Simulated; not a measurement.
# C4H8F2O: inputs that go wrong

Aim: try 4 inputs for C4H8F2O as typed, read how each ends, and find what has to change.

Computed with an electronic-structure code, Gaussian basis. Level: the settings change from run to run.

### Step 1. The molecule

The structure was relaxed beforehand with PBE0-D4 in a triple-zeta def2 set.

15 atoms, charge 0, spin multiplicity 1.

Atoms are counted from 1 here; the program's logs count them from 0.

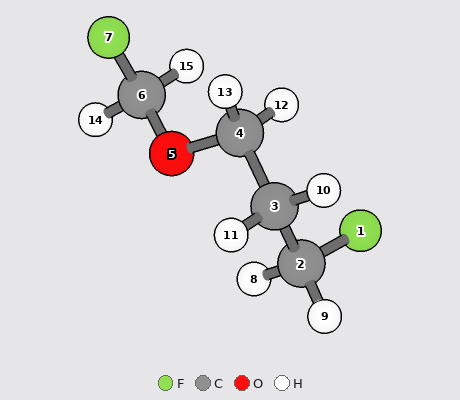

The geometry (fluorine green, carbon grey, oxygen red, hydrogen white); atoms are numbered from 1 in the order of the file.

### Step 2. Input 1

Input file in.yaml:

```yaml
crystal:
  periodic: [false, false, false]
  atoms:
    - {symbol: F, position_ang: [-2.078797, 0.012639, -1.445104]}
    - {symbol: C, position_ang: [-1.837778, 0.728547, -0.280718]}
    - {symbol: C, position_ang: [-1.182759, -0.161930, 0.744379]}
    - {symbol: C, position_ang: [0.167787, -0.677921, 0.308394]}
    - {symbol: O, position_ang: [1.044547, 0.430342, 0.163390]}
    - {symbol: C, position_ang: [2.231391, 0.134230, -0.437513]}
    - {symbol: F, position_ang: [3.038169, -0.623159, 0.392468]}
    - {symbol: H, position_ang: [-1.194046, 1.572688, -0.540012]}
    - {symbol: H, position_ang: [-2.798868, 1.104638, 0.080387]}
    - {symbol: H, position_ang: [-1.835183, -1.014045, 0.956523]}
    - {symbol: H, position_ang: [-1.072027, 0.403472, 1.675287]}
    - {symbol: H, position_ang: [0.085006, -1.205927, -0.650499]}
    - {symbol: H, position_ang: [0.569353, -1.375141, 1.049977]}
    - {symbol: H, position_ang: [2.748129, 1.075418, -0.633081]}
    - {symbol: H, position_ang: [2.093276, -0.454447, -1.354479]}
basis:
  gaussian: {orbitals: aug-pcseg-2}
total_charge: 1
magnetization: {spin_polarized: true, initial_magnetization: 1}
hamiltonian: {xc: {name: B97M-V}}
accuracy: high
output: {forces: true}
```

Started as:

```sh
dft run in.yaml --threads 4 --pin off --events-out ev --progress --plain --max-ram 11315MiB
```

Log:

```text
Functional definition: B97M-V
  name "B97M-V"
  cite "Mardirossian & Head-Gordon, J. Chem. Phys. 142, 074111 (2015) doi:10.1063/1.4907719"
  cite "Becke, J. Chem. Phys. 107, 8554 (1997) doi:10.1063/1.475007"
  cite "Vydrov & Van Voorhis, J. Chem. Phys. 133, 244103 (2010) doi:10.1063/1.3521275"
  # Of w^i u^j: cxij and so on, Table III.
  parameter cx00 = 1.000
  parameter cx01 = 1.308
  parameter cx02 = 1.901
  parameter cx10 = 0.416
  parameter cx11 = 3.070
  parameter css00 = 1.000
  parameter css02 = -1.855
  parameter css10 = -5.668
  parameter css32 = -20.497
  parameter css42 = -20.364
  parameter cos00 = 1.000
  parameter cos01 = 1.573
  parameter cos03 = -6.298
  parameter cos10 = 2.535
  parameter cos32 = -6.427
  parameter b = 6.0
  parameter c = 0.01
  gx(w, u) = cx00 + cx01*u + cx02*u^2 + (cx10 + cx11*u)*w
  gss(w, u) = css00 + css02*u^2 + css10*w + (css32*w^3 + css42*w^4)*u^2
  gos(w, u) = cos00 + cos01*u + cos03*u^3 + cos10*w + cos32*w^3*u^2
  exchange = spin_sum(e_x_unif_s*gx(b97_w, b97_u_x))
  correlation = spin_sum(e_c_pw_mod_same_spin*gss(b97_w, b97_u_same))
      + integral(e_c_pw_mod_opposite_spin*gos(b97_w_opposite, b97_u_opposite)) + vv10(b, c)
Error: with its integrals the run needs 12.42 GiB of memory, and 11.04 GiB are given
refused for memory
```

Run time: 0.15 s. Hardware: 4 threads of Arm Neoverse V2, shared host.

Diagnosis: The run ended at the input check. Its message: «with its integrals the run needs 12.42 GiB of memory, and 11.04 GiB are given» The run needs more memory than it was given. It asks for 12.42 GiB, and 11.04 GiB are there. Fix: raise the memory limit. The input also asks for charge 1 and multiplicity 2, not those of the species named; set them back first.

### Step 3. Input 2

Input file in.yaml:

```yaml
crystal:
  periodic: [false, false, false]
  atoms:
    - {symbol: F, position_ang: [-2.078797, 0.012639, -1.445104]}
    - {symbol: C, position_ang: [-1.837778, 0.728547, -0.280718]}
    - {symbol: C, position_ang: [-1.182759, -0.161930, 0.744379]}
    - {symbol: C, position_ang: [0.167787, -0.677921, 0.308394]}
    - {symbol: O, position_ang: [1.044547, 0.430342, 0.163390]}
    - {symbol: C, position_ang: [2.231391, 0.134230, -0.437513]}
    - {symbol: F, position_ang: [3.038169, -0.623159, 0.392468]}
    - {symbol: H, position_ang: [-1.194046, 1.572688, -0.540012]}
    - {symbol: H, position_ang: [-2.798868, 1.104638, 0.080387]}
    - {symbol: H, position_ang: [-1.835183, -1.014045, 0.956523]}
    - {symbol: H, position_ang: [-1.072027, 0.403472, 1.675287]}
    - {symbol: H, position_ang: [0.085006, -1.205927, -0.650499]}
    - {symbol: H, position_ang: [0.569353, -1.375141, 1.049977]}
    - {symbol: H, position_ang: [2.748129, 1.075418, -0.633081]}
    - {symbol: H, position_ang: [2.093276, -0.454447, -1.354479]}
basis:
  gaussian: {orbitals: def2-mTZVP, nuclear_model: gaussian}
magnetization: {spin_polarized: true, initial_magnetization: 0}
hamiltonian: {xc: {name: PBE0}, dispersion: rvv10}
output: {forces: true}
```

Same command.

Log:

```text
Error: inconsistent input (hamiltonian.dispersion, hamiltonian.xc): `dispersion: rvv10` has no transferable b for PBE exchange — Sabatini et al. (2013) fitted b=6.3 to rPW86, and the PBE refits of Peng & Perdew (2017) are task-dependent (b=6.6 S22 / b=10.0 layered). Use `xc: {exchange: rpw86, correlation: pbe}` for the original rVV10 or `xc: r2scan` for the r²SCAN+rVV10 pairing
```

It took 0.05 s on 4 threads of Arm Neoverse V2, shared host.

What is wrong: Refused before any calculation. The dispersion term doesn't go with the functional. To mend it, leave the dispersion key out, or pick one that has parameters for this functional.

### Step 4. Input 3

Input file in.yaml:

```yaml
crystal:
  periodic: [false, false, false]
  atoms:
    - {symbol: F, position_ang: [-2.078797, 0.012639, -1.445104]}
    - {symbol: C, position_ang: [-1.837778, 0.728547, -0.280718]}
    - {symbol: C, position_ang: [-1.182759, -0.161930, 0.744379]}
    - {symbol: C, position_ang: [0.167787, -0.677921, 0.308394]}
    - {symbol: O, position_ang: [1.044547, 0.430342, 0.163390]}
    - {symbol: C, position_ang: [2.231391, 0.134230, -0.437513]}
    - {symbol: F, position_ang: [3.038169, -0.623159, 0.392468]}
    - {symbol: H, position_ang: [-1.194046, 1.572688, -0.540012]}
    - {symbol: H, position_ang: [-2.798868, 1.104638, 0.080387]}
    - {symbol: H, position_ang: [-1.835183, -1.014045, 0.956523]}
    - {symbol: H, position_ang: [-1.072027, 0.403472, 1.675287]}
    - {symbol: H, position_ang: [0.085006, -1.205927, -0.650499]}
    - {symbol: H, position_ang: [0.569353, -1.375141, 1.049977]}
    - {symbol: H, position_ang: [2.748129, 1.075418, -0.633081]}
    - {symbol: H, position_ang: [2.093276, -0.454447, -1.354479]}
basis:
  gaussian: {orbitals: ANO-RCC-VTZP}
total_charge: -2
magnetization: {spin_polarized: true, initial_magnetization: 0}
hamiltonian: {xc: {name: PBE0-DH}}
output: {forces: true}
```

Same command.

Log:

```text
Functional definition: PBE0-DH
  name "PBE0-DH"
  cite "Brémond & Adamo, J. Chem. Phys. 135, 024106 (2011) doi:10.1063/1.3604569"
  cite "Perdew, Burke & Ernzerhof, Phys. Rev. Lett. 77, 3865 (1996) doi:10.1103/PhysRevLett.77.3865"
  parameter a = 1/2
  parameter c = 1/8
  exchange = (1 - a)*pbe_x + a*exact_x
  correlation = (1 - c)*pbe_c + c*(mp2_os + mp2_ss)
1863 factors; integrals over basis functions are off by at most 1.0e-3 eV
mean field evaluation 1: about -11743.1866 eV, gradient 3.2e1 eV
mean field evaluation 2: about -11743.4783 eV, gradient 3.2e1 eV
mean field evaluation 4: about -11748.1983 eV, gradient 7.0e0 eV
mean field evaluation 8: about -11749.0825 eV, gradient 8.1e-1 eV
mean field evaluation 16: about -11749.0912 eV, gradient 6.7e-3 eV
mean field evaluation 32: about -11749.5952 eV, gradient 4.1e-1 eV
mean field evaluation 64: about -11749.2712 eV, gradient 1.3e0 eV
mean field evaluation 96: about -11749.6222 eV, gradient 1.3e-4 eV
Error: SIGTERM received: run cancelled behind 117 evaluations of the mean field
```

It took 91 s on 4 threads of Arm Neoverse V2, shared host.

**Diagnosis.** Time ran out. The charge is far from anything that the molecule holds. It asks for charge -2; the species has 0. Cure: type the charge that the molecule really has.

### Step 5. Input 4

Input file in.yaml:

```yaml
crystal:
  periodic: [false, false, false]
  atoms:
    - {symbol: F, position_ang: [-2.078797, 0.012639, -1.445104]}
    - {symbol: C, position_ang: [-1.837778, 0.728547, -0.280718]}
    - {symbol: C, position_ang: [-1.182759, -0.161930, 0.744379]}
    - {symbol: C, position_ang: [0.167787, -0.677921, 0.308394]}
    - {symbol: O, position_ang: [1.044547, 0.430342, 0.163390]}
    - {symbol: C, position_ang: [2.231391, 0.134230, -0.437513]}
    - {symbol: F, position_ang: [3.038169, -0.623159, 0.392468]}
    - {symbol: H, position_ang: [-1.194046, 1.572688, -0.540012]}
    - {symbol: H, position_ang: [-2.798868, 1.104638, 0.080387]}
    - {symbol: H, position_ang: [-1.835183, -1.014045, 0.956523]}
    - {symbol: H, position_ang: [-1.072027, 0.403472, 1.675287]}
    - {symbol: H, position_ang: [0.085006, -1.205927, -0.650499]}
    - {symbol: H, position_ang: [0.569353, -1.375141, 1.049977]}
    - {symbol: H, position_ang: [2.748129, 1.075418, -0.633081]}
    - {symbol: H, position_ang: [2.093276, -0.454447, -1.354479]}
basis:
  gaussian: {orbitals: def2-TZVP}
hamiltonian: {xc: {name: HF}, dispersion: rvv10}
```

Launched as before.

Log:

```text
Error: inconsistent input (hamiltonian.dispersion, hamiltonian.xc): `dispersion: rvv10` has no transferable b for PBE exchange — Sabatini et al. (2013) fitted b=6.3 to rPW86, and the PBE refits of Peng & Perdew (2017) are task-dependent (b=6.6 S22 / b=10.0 layered). Use `xc: {exchange: rpw86, correlation: pbe}` for the original rVV10 or `xc: r2scan` for the r²SCAN+rVV10 pairing
```

It took 0.05 s on 4 threads of Arm Neoverse V2, shared host.

Diagnosis: The program refused the input. The dispersion term doesn't go with the functional. Cure: leave the dispersion key out, or pick one that has parameters for this functional.

### Step 6. Summary

```csv
input,level,ended,cause,time
1,B97M-V/aug-pcseg-2,refused,the run needs more memory than it was given,0.15 s
2,PBE0/def2-mTZVP,refused,the dispersion term doesn't go with the functional,0.05 s
3,PBE0-DH/ANO-RCC-VTZP,timeout,the charge is far from anything that the molecule holds,91 s
4,HF/def2-TZVP,refused,the dispersion term doesn't go with the functional,0.05 s
```

**Reading.** 3 refused, 1 timeout. A refusal costs next to no computing time.
